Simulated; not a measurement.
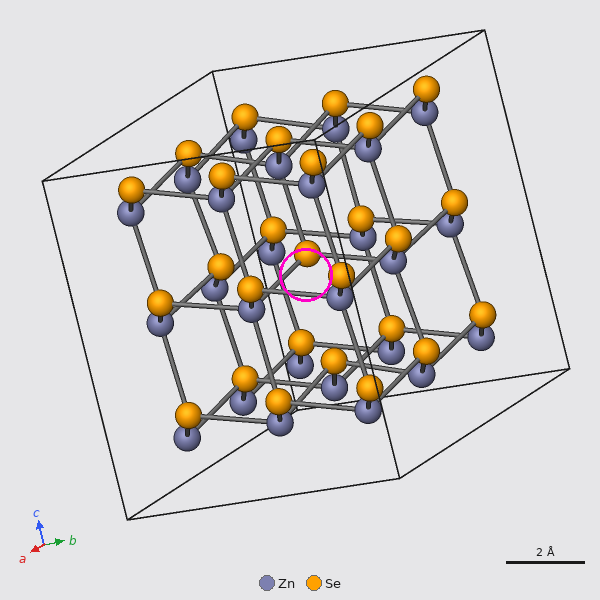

Ball-and-stick drawing of the structure, looking slightly off an axis. One supercell is framed, with atoms on its boundary repeated. The host is ZnSe, in a cell of 54 sites, and the cell carries a charge of -1. A ring marks the defect's site.

### Identify the point defect.

A zinc vacancy. Around the empty site lie four Se at about 2.4 Å.

The numbers come from DFT PBE, scalar-relativistic, plane waves, PAW, using a cutoff energy of 420 eV, 2×2×2 k-mesh, Gaussian smearing of 0.01 eV, collinear spins.

### Does the cell have a net magnetic moment?

Yes, a net moment of 0.2 μB per cell in this solution, though bands are partly filled on the k-mesh, so it needn't be a moment of the defect.

The atoms were relaxed in the host's cell with DFT PBE, scalar-relativistic, plane waves, PAW.

Cost: the PBE relaxation behind this (53 atoms in its input) needed 5.4 min on 8 threads of Intel Xeon Platinum 8259CL (Skylake/Cascade Lake), with a peak memory of 16 GiB. The machine was shared with other jobs. The program was a development build.
